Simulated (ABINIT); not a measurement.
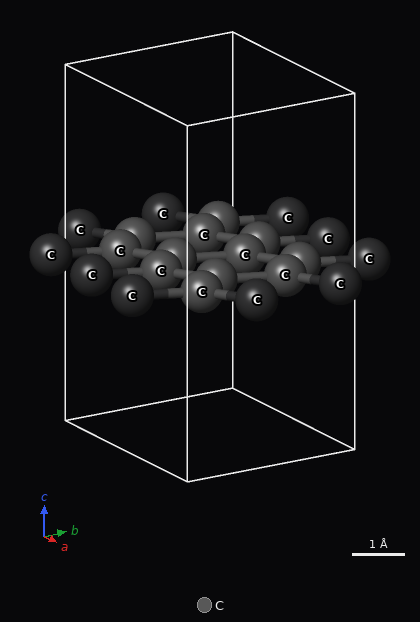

Figure 1. The structure (ball-and-stick view of the 3 × 2 repeat of the cell, with the vacuum cut short, seen slightly off an axis; neighbours outside the cell are drawn fainter). An atom can appear more than once, as a periodic image. Near neighbours in the periodic cell (some may lie outside the picture): C has 3 C at 1.42 Å.

**Single-point calculation of C**

- system: C (P6/mmm, 2 atoms in the cell)
- method: Kohn-Sham DFT of a periodic cell, PBE, unnamed-code NC PBE, no spin polarisation (ABINIT 10.8.3)

The structure derives from a Materials Project entry.

## The input
```
# Pseudopotentials
pp_dirpath "./"
pseudos "C.upf"

# Structure
acell 4.641488922 4.6414889221 16.1076538906
rprim
     1.0000000000     0.0000000000     0.0000000000
    -0.5000000000     0.8660254038     0.0000000000
     0.0000000000     0.0000000000     1.0000000000
ntypat 1
znucl 6
natom 2
typat 1 1
xred
     0.6666666667     0.3333333333     0.0000000000
     0.3333333333     0.6666666667     0.0000000000

# Plane-wave basis
ecut 41.0

# k points
kptopt 1
ngkpt 12 12 3
nshiftk 1
shiftk 0.0 0.0 0.0

# Exchange and correlation
ixc 11

# Bands and occupations
nband 8
occopt 3
tsmear 0.00183747

# SCF cycle
nstep 100
tolvrs 1.0e-10

# Output
iomode 3
prtwf 0
prteig 0
prtebands 0
enunit 2
prtden 1
prtvha 1
prtvclmb 1
prtpot 1
prtelf 1
```

Run on 1 thread of Arm Neoverse V2, 24 GiB of memory available, shared host.

Run as:
```bash
abinit run.abi > log 2>&1
```

## Output
```
.Version 10.8.3 of ABINIT
 Symmetries : space group P6/m m m (#191); Bravais hP (primitive hexag.)
================================================================================
 Values of the parameters that define the memory need of the present run
     intxc =       0    ionmov =       0      iscf =       7    lmnmax =       4
     lnmax =       4     mgfft =      96  mpssoang =       2    mqgrid =    4643
     natom =       2  nloc_mem =       1    nspden =       1   nspinor =       1
    nsppol =       1      nsym =      24    n1xccc =    2501    ntypat =       1
    occopt =       3   xclevel =       2
       mpw =        3793          nfft =       86400          nkpt =          38
================================================================================
================================================================================

--------------------------------------------------------------------------------
------------- Echo of variables that govern the present computation ------------
--------------------------------------------------------------------------------
 -outvars: echo values of preprocessed input variables --------
            acell      4.6414889220E+00  4.6414889221E+00  1.6107653891E+01 Bohr
              amu      1.20110000E+01
             ecut      4.10000000E+01 Hartree
           enunit           2
              ixc          11
         kptrlatt       12    0    0      0   12    0      0    0    3
          kptrlen      5.56978671E+01
            natom           2
            nband           8
            ngfft          30      30      96
             nkpt          38
            nstep         100
             nsym          24
           ntypat           1
           occopt           3
        prtebands           0
           prteig           0
           prtelf           1
           prtpot           1
         prtvclmb           1
           prtvha           1
            prtwf           0
            rprim      1.0000000000E+00  0.0000000000E+00  0.0000000000E+00
                      -5.0000000000E-01  8.6602540380E-01  0.0000000000E+00
                       0.0000000000E+00  0.0000000000E+00  1.0000000000E+00
          spgroup         191
           tolvrs      1.00000000E-10
           tsmear      1.83747000E-03 Hartree
            typat      1  1
           xangst      1.2280850802E+00  7.0903525170E-01  0.0000000000E+00
                      -1.7639207446E-11  1.4180705034E+00  0.0000000000E+00
            xcart      2.3207444610E+00  1.3398824393E+00  0.0000000000E+00
                      -3.3333271151E-11  2.6797648787E+00  0.0000000000E+00
             xred      6.6666666667E-01  3.3333333333E-01  0.0000000000E+00
                       3.3333333333E-01  6.6666666667E-01  0.0000000000E+00
            znucl        6.00000

================================================================================

 chkinp: Checking input parameters for consistency.

================================================================================
== DATASET  1 ==================================================================

--- !DatasetInfo
iteration_state: {dtset: 1, }
dimensions: {natom: 2, nkpt: 38, mband: 8, nsppol: 1, nspinor: 1, nspden: 1, mpw: 3793, }
cutoff_energies: {ecut:  41.0, pawecutdg:  -1.0, }
electrons: {nelect:   8.00000000E+00, charge:   0.00000000E+00, occopt:   3.00000000E+00, tsmear:   1.83747000E-03, }
meta: {optdriver: 0, ionmov: 0, optcell: 0, iscf: 7, paral_kgb: 0, }
...

 Exchange-correlation functional for the present dataset will be:
  GGA: Perdew-Burke-Ernzerhof functional - ixc=11
  J.P.Perdew, K.Burke, M.Ernzerhof, PRL 77, 3865 (1996)

 Real(R)+Recip(G) space primitive vectors, cartesian coordinates (Bohr,Bohr^-1):
 R(1)=  4.6414889  0.0000000  0.0000000  G(1)=  0.2154481  0.1243890  0.0000000
 R(2)= -2.3207445  4.0196473  0.0000000  G(2)=  0.0000000  0.2487780  0.0000000
 R(3)=  0.0000000  0.0000000 16.1076539  G(3)=  0.0000000  0.0000000  0.0620823
 Unit cell volume ucvol=  3.0052289E+02 bohr^3
 Angles (23,13,12)=  9.00000000E+01  9.00000000E+01  1.20000000E+02 degrees

 getcut: wavevector=  0.0000  0.0000  0.0000  ngfft=  30  30  96
         ecut(hartree)=     41.000   => boxcut(ratio)=   2.06767

--- Pseudopotential description ------------------------------------------------
- pspini: atom type   1  psp file is ./C.upf
12 -101130 1 -1 1248                          pspcod,pspxc,lmax,lloc,mmax
     nproj     2     2

   4.89042356E+01                                ecore*ucvol(ha*bohr**3)
--------------------------------------------------------------------------------

================================================================================

--- !BeginCycle
iteration_state: {dtset: 1, }
solver: {iscf: 7, nstep: 100, nline: 4, wfoptalg: 0, }
tolerances: {tolvrs: 1.00E-10, }
...

     iter   Etot(hartree)      deltaE(h)  residm     vres2
 ETOT  1  -12.022637087099    -1.202E+01 7.925E-02 7.943E+02
 ETOT  2  -12.055651746724    -3.301E-02 1.335E-02 1.760E+02
 ETOT  3  -12.056329419078    -6.777E-04 3.088E-03 1.019E+02
 ETOT  4  -12.056721735627    -3.923E-04 2.268E-03 4.901E+01
 ETOT  5  -12.056820320573    -9.858E-05 4.696E-03 2.398E+01
 ETOT  6  -12.056853239655    -3.292E-05 1.005E-03 8.983E+00
 ETOT  7  -12.056861045377    -7.806E-06 1.056E-03 1.317E+00
 ETOT  8  -12.056862174771    -1.129E-06 1.106E-03 2.794E-02
 ETOT  9  -12.056862182777    -8.006E-09 3.854E-04 1.024E-04
 ETOT 10  -12.056862183029    -2.527E-10 5.632E-04 1.587E-06
 ETOT 11  -12.056862183037    -7.379E-12 1.492E-04 5.862E-08
 ETOT 12  -12.056862183037     2.114E-13 5.959E-04 2.397E-09
 ETOT 13  -12.056862183038    -1.871E-12 1.901E-04 2.571E-11

 At SCF step   13       vres2   =  2.57E-11 < tolvrs=  1.00E-10 =>converged.

 Compute ELF
--------------------------------------------------------------------------------

 Compute kinetic energy density

 Compute gradient of the electron density
 Electron Localization Function (ELF) [min:0;max:1]
)     Maximum=    9.4251E-01  at reduced coord.    0.5000    0.5000    0.0000
)     Minimum=    5.8141E-08  at reduced coord.    0.0000    0.0000    0.5000
   Integrated=    4.7819E+01

--------------------------------------------------------------------------------
 End of ELF section

 Cartesian components of stress tensor (hartree/bohr^3)
  sigma(1 1)= -7.00692488E-05  sigma(3 2)=  0.00000000E+00
  sigma(2 2)= -7.00692488E-05  sigma(3 1)=  0.00000000E+00
  sigma(3 3)=  2.54196302E-08  sigma(2 1)=  5.86394266E-15

--- !ResultsGS
iteration_state: {dtset: 1, }
comment   : Summary of ground state results
lattice_vectors:
- [  4.6414889,   0.0000000,   0.0000000, ]
- [ -2.3207445,   4.0196473,   0.0000000, ]
- [  0.0000000,   0.0000000,  16.1076539, ]
lattice_lengths: [   4.64149,    4.64149,   16.10765, ]
lattice_angles: [ 90.000,  90.000, 120.000, ] # degrees, (23, 13, 12)
lattice_volume:   3.0052289E+02
convergence: {deltae: -1.871E-12, res2:  2.571E-11, residm:  1.901E-04, diffor: null, }
etotal    :  -1.20568622E+01
entropy   :   0.00000000E+00
fermie    :  -1.10348090E-02
cartesian_stress_tensor: # hartree/bohr^3
- [ -7.00692488E-05,   5.86394266E-15,   0.00000000E+00, ]
- [  5.86394266E-15,  -7.00692488E-05,   0.00000000E+00, ]
- [  0.00000000E+00,   0.00000000E+00,   2.54196302E-08, ]
pressure_GPa:   1.3741E+00
xred      :
- [  6.6667E-01,   3.3333E-01,   0.0000E+00,  C]
- [  3.3333E-01,   6.6667E-01,   0.0000E+00,  C]
cartesian_forces: # hartree/bohr
- [ -0.00000000E+00,   5.35896811E-28,  -0.00000000E+00, ]
- [ -0.00000000E+00,  -5.35896811E-28,  -0.00000000E+00, ]
force_length_stats: {min:   5.35896811E-28, max:   5.35896811E-28, mean:   5.35896811E-28, }
...

 Integrated electronic density in atomic spheres:
 ------------------------------------------------
 Atom  Sphere_radius  Integrated_density
    1        2.00000          4.79932691
    2        2.00000          4.79932691
================================================================================

 ----iterations are completed or convergence reached----

 Mean square residual over all n,k,spin=   11.579E-07; max=  19.006E-05
 reduced coordinates (array xred) for    2 atoms
       0.666666666667      0.333333333333      0.000000000000
       0.333333333333      0.666666666667      0.000000000000
 rms dE/dt=  1.2437E-27; max dE/dt=  2.1541E-27; dE/dt below (all hartree)
    1       0.000000000000     -0.000000000000      0.000000000000
    2       0.000000000000      0.000000000000      0.000000000000

 cartesian coordinates (angstrom) at end:
    1      1.22808508024860     0.70903525170240     0.00000000000000
    2     -0.00000000001764     1.41807050340480     0.00000000000000

 cartesian forces (hartree/bohr) at end:
    1     -0.00000000000000     0.00000000000000    -0.00000000000000
    2     -0.00000000000000    -0.00000000000000    -0.00000000000000
 frms,max,avg= 3.0940017E-28 5.3589681E-28   0.000E+00  0.000E+00  0.000E+00 h/b

 cartesian forces (eV/Angstrom) at end:
    1     -0.00000000000000     0.00000000000000    -0.00000000000000
    2     -0.00000000000000    -0.00000000000000    -0.00000000000000
 frms,max,avg= 1.5909996E-26 2.7556922E-26   0.000E+00  0.000E+00  0.000E+00 e/A
 length scales=  4.641488922000  4.641488922100 16.107653890600 bohr
              =  2.456170160515  2.456170160568  8.523803354236 angstroms
 Fermi (or HOMO) energy (hartree) =  -0.01103   Average Vxc (hartree)=  -0.18516
 Eigenvalues (hartree) for nkpt=  38  k points:
 kpt#   1, nband=  8, wtk=  0.00231, kpt=  0.0000  0.0000  0.0000 (reduced coord)
  -0.73253   -0.29401   -0.12325   -0.12325    0.09722    0.18243    0.24453    0.29741
      occupation numbers for kpt#   1
   2.00000    2.00000    2.00000    2.00000    0.00000    0.00000    0.00000    0.00000
 prteigrs : prtvol=0 or 1, do not print more k-points.

 Fermi (or HOMO) energy (eV) =  -0.30027   Average Vxc (eV)=  -5.03852
 Eigenvalues (   eV  ) for nkpt=  38  k points:
 kpt#   1, nband=  8, wtk=  0.00231, kpt=  0.0000  0.0000  0.0000 (reduced coord)
 -19.93322   -8.00037   -3.35373   -3.35373    2.64558    4.96424    6.65390    8.09283
 prteigrs : prtvol=0 or 1, do not print more k-points.

--- !EnergyTerms
iteration_state     : {dtset: 1, }
comment             : Components of total free energy in Hartree
kinetic             :  8.48300434759531E+00
hartree             :  1.89215471023764E+01
xc                  : -4.30420702159677E+00
Ewald energy        :  9.09046872196389E+00
psp_core            :  1.62730484686805E-01
local_psp           : -4.44141400513821E+01
non_local_psp       :  3.80499093411556E-03
internal            : -1.20567914254224E+01
'-kT*entropy'       : -7.07576160656535E-05
total_energy        : -1.20568621830384E+01
total_energy_eV     : -3.28083933777221E+02
band_energy         : -2.79286531798688E+00
...

 Cartesian components of stress tensor (hartree/bohr^3)
  sigma(1 1)= -7.00692488E-05  sigma(3 2)=  0.00000000E+00
  sigma(2 2)= -7.00692488E-05  sigma(3 1)=  0.00000000E+00
  sigma(3 3)=  2.54196302E-08  sigma(2 1)=  5.86394266E-15

-Cartesian components of stress tensor (GPa)         [Pressure=  1.3741E+00 GPa]
- sigma(1 1)= -2.06150847E+00  sigma(3 2)=  0.00000000E+00
- sigma(2 2)= -2.06150847E+00  sigma(3 1)=  0.00000000E+00
- sigma(3 3)=  7.47871342E-04  sigma(2 1)=  1.72523149E-10

== END DATASET(S) ==============================================================
================================================================================

 -outvars: echo values of variables after computation  --------
            acell      4.6414889220E+00  4.6414889221E+00  1.6107653891E+01 Bohr
           etotal     -1.2056862183E+01
            fcart     -0.0000000000E+00  5.3589681087E-28 -0.0000000000E+00
                      -0.0000000000E+00 -5.3589681087E-28 -0.0000000000E+00
            rprim      1.0000000000E+00  0.0000000000E+00  0.0000000000E+00
                      -5.0000000000E-01  8.6602540380E-01  0.0000000000E+00
                       0.0000000000E+00  0.0000000000E+00  1.0000000000E+00
           strten     -7.0069248753E-05 -7.0069248790E-05  2.5419630246E-08
                       0.0000000000E+00  0.0000000000E+00  5.8639426555E-15
           xangst      1.2280850802E+00  7.0903525170E-01  0.0000000000E+00
                      -1.7639207446E-11  1.4180705034E+00  0.0000000000E+00
             xred      6.6666666667E-01  3.3333333333E-01  0.0000000000E+00
                       3.3333333333E-01  6.6666666667E-01  0.0000000000E+00
 Calculation completed.
```

## Results in brief

```csv
quantity,value
outcome,converged
space group (tolerance 0.01 Å),P6/mmm (191)
electrons treated,8
free energy,−328.0839 eV
Fermi energy,−0.300 eV
gap on the k-point mesh,none (metallic)
pressure,1.37 GPa
largest force (length of the vector),under 0.001 eV/Å
wall time,30 s
peak memory,0.09 GiB
```
